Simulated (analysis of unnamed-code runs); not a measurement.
# Polaron hop: hole on Cl in Na₃CrCl₆

In Na₃CrCl₆ (P3̄1c) one electron was removed, and the hole traps itself on a Cl atom with the lattice distorted round it. The picture follows the energy (PBEsol+U, 80 atoms) while all atoms move in a straight line from the structure with the hole on one atom to that with it on another, 4.2 Å away, keeping the lowest state found at each point.

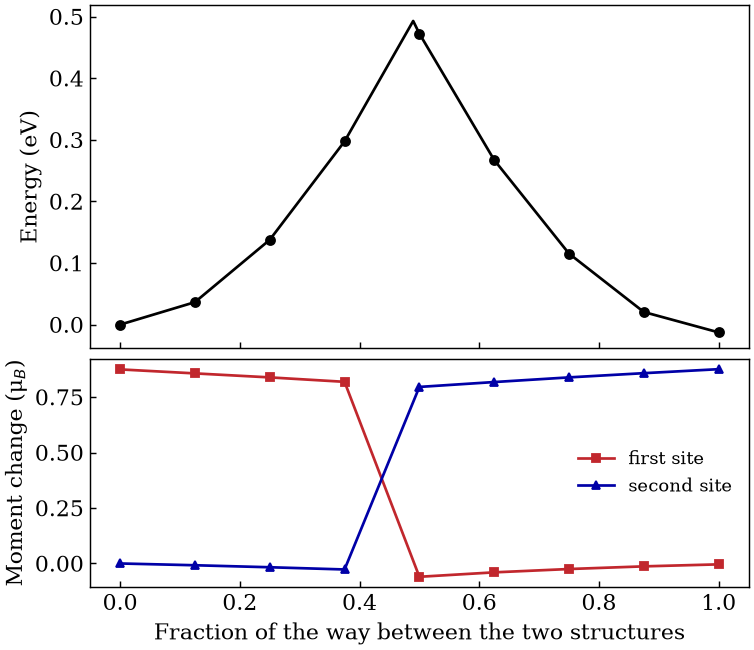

The energy rises to about 0.49 eV, where the state with the hole on the first atom crosses that with it on the second, 0.49 of the way along, and both ends are alike. At the start the hole sits on the first Cl atom, whose moment differs from that in the host by 0.88 μB; at the end it sits on the second. The straight line between the structures isn't the lowest path, and only a few of its points were run, so this is a rough figure for the barrier. Both the trapping and the barrier depend on the U that was chosen. A hole shared by two neighbouring anions wasn't compared. Whether Na₃CrCl₆ takes this structure at room conditions isn't tested here.

Values given without a source come from calculations.

Measured cost of this study's runs, whether or not they are used above (PBEsol+U, spin-polarised, Na3CrCl6, cutoff 420 eV), all on 4 threads of Intel Xeon Platinum 8488C (Sapphire Rapids), shared host:

| run | atoms | charge | k-mesh | runs | wall time |
| --- | --- | --- | --- | --- | --- |
| cell relaxation | 20 | 0 | 5×5×3 | 1 | 85 s |
| relaxation of atoms | 80 | 0 | 1×1×1 | 1 | 1.8 min |
| relaxation of atoms | 80 | +1 | 1×1×1 | 2 | 6 to 10 min each |
| SCF, from a saved state | 80 | +1 | 1×1×1 | 10 | 57 to 86 s each |
| SCF | 80 | +1 | 1×1×1 | 1 | 92 s |

Each time is that of one step. Some steps read the files of earlier runs, which need not all be listed here.
